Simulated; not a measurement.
# Zone-centre vibrations of KZnF₃

KZnF₃ (space group Pm3̄m, No. 221), with a = 4.128 Å. The modes were computed with PBE by linear response (a plane-wave cutoff of 420 eV and 6 × 6 × 6 k-points), at the computed lattice constants. Each line is drawn with a width of 12 cm⁻¹, chosen for the plot; the lines are those of transverse modes, and the longitudinal ones of polar modes lie higher.

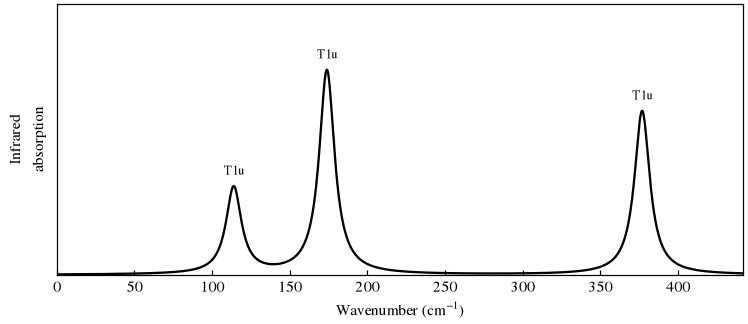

Of the 15 modes at the zone centre three are acoustic. The other 12 lie at four frequencies. In the infrared spectrum the T1u mode at 173.9 cm⁻¹ is the strongest. The vibrations raise the dielectric constant from 2.37 (electrons alone) to 10.56.

| frequency (cm⁻¹) | modes | symmetry | infrared (strongest = 100) |
| --- | --- | --- | --- |
| 113.9 | 3 | T1u | 42 |
| 143.8 | 3 | T2u | 0 |
| 173.9 | 3 | T1u | 100 |
| 376.9 | 3 | T1u | 80 |

Run time: 74 s on 4 threads of Intel Xeon at 2.50GHz (Skylake/Cascade Lake), shared host (DFPT phonons, PBE, KZnF3, 5 atoms, k-mesh 6×6×6, cutoff 420 eV).
